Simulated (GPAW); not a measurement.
# Bands of HfB₂ along high-symmetry lines

HfB₂, hexagonal, space group P6/mmm (No. 191), a = 3.140 Å and c = 3.480 Å. The plot shows bands computed with PBE in GPAW (a plane-wave cutoff of 500 eV and 12 × 12 × 10 k-points). Dots are the computed points. Zero is the Fermi level.

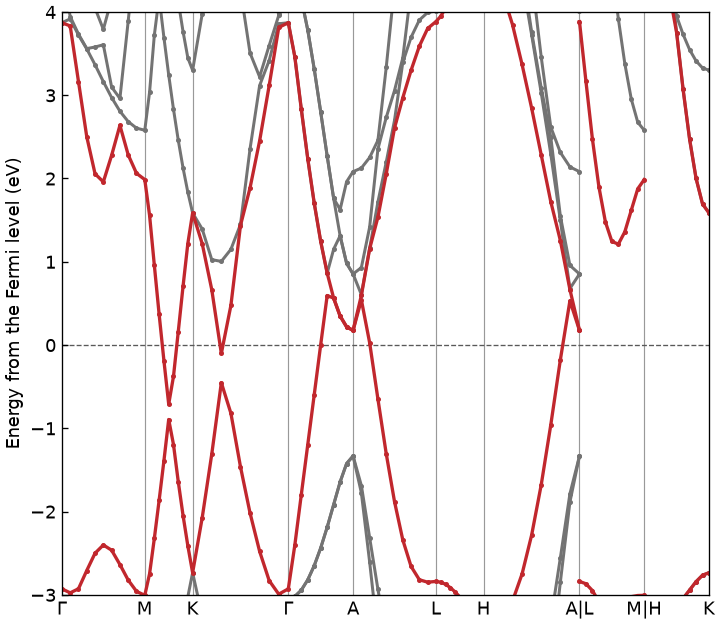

Two bands cross the Fermi level on these lines, so there is no gap. The lowest of them runs from −3.43 eV between L and M (about 50 % of the way from L) to 0.59 eV between A and Γ (about 40 % of the way from A). Another, higher up, runs from −0.71 eV between K and M (about 50 % of the way from K) to 4.46 eV between H and K (about 20 % of the way from H). The run leaves out spin–orbit coupling, which for Hf splits and shifts bands noticeably.

Cost of the run (GPAW, SCF and bands, PBE, HfB2, 3 atoms, k-mesh 12×12×10, cutoff 500 eV, dense mesh 18×18×16): 86 s of wall time on 4 MPI ranks of AMD EPYC 7B13 (Zen 3), shared host.
